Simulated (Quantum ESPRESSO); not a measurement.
# Band structure of CdSe

CdSe, cubic, space group F4̄3m (No. 216), with a = 6.141 Å. The bands below were calculated in Quantum ESPRESSO with the PBE functional (a plane-wave cutoff of 1415 eV). Dots are the computed points. Zero is the top of the valence band.

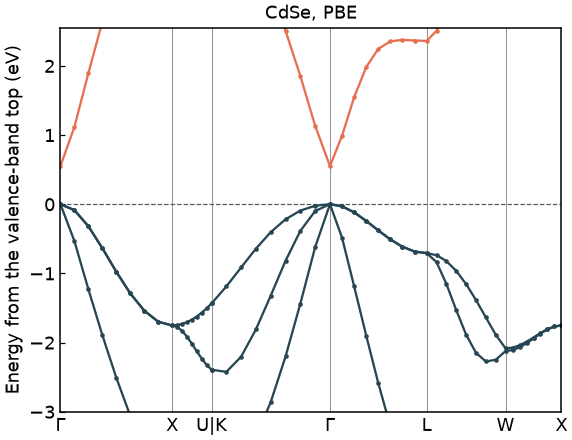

## Read from the plot

1. Where on the path is the highest filled state?
2. Where does the lowest empty state lie?
3. Is the gap on this path direct, and how large is it?

## Answers

1. At Γ.
2. At Γ.
3. Direct, 0.55 eV.

Gaps from PBE tend to fall short of measured ones, often by a third or more. Spin–orbit coupling isn't included.

Measured cost of this study's runs, whether or not they are used above (Quantum ESPRESSO's pw.x, PBE, CdSe, 2 atoms, cutoff 104 Ry), all on 8 MPI ranks of Arm Neoverse V1, shared host:

| run | k-mesh | wall time |
| --- | --- | --- |
| SCF | 6×6×6 | 11 s |
| bands at fixed density | – | 7.2 s |

Each time is that of one step. Some steps read the files of earlier runs, which need not all be listed here.

[This study's Quantum ESPRESSO runs used version 7.5.]
